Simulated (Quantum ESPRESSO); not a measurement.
# Atoms in SrNbO₃

SrNbO₃ (space group Pm3̄m, No. 221), a = 4.018 Å. Cell and atoms were relaxed with PBEsol in Quantum ESPRESSO.

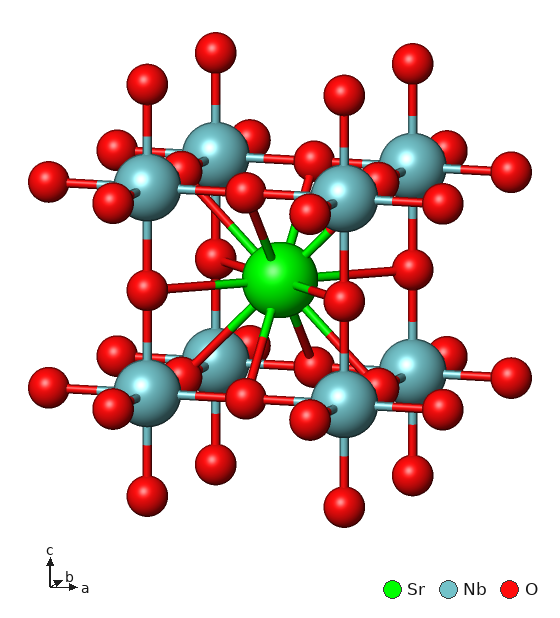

Atoms beyond the cell are drawn where they complete the neighbours of those inside.

## Read from the plot

1. By how many O atoms is Sr surrounded, and in which shape?
2. By how many O atoms is Nb surrounded, and in which shape?

## Answers

1. Twelve O, at the corners of a regular cuboctahedron, 2.84 Å away.
2. Six O, at the corners of a regular octahedron, 2.01 Å away.

Run time: 73 s on 4 MPI ranks of Arm Neoverse V2, shared host (Quantum ESPRESSO's pw.x, cell relaxation, PBEsol, SrNbO3, 5 atoms, k-mesh 10×10×10, cutoff 612.3 eV).

[This study's Quantum ESPRESSO runs used version 7.5.]
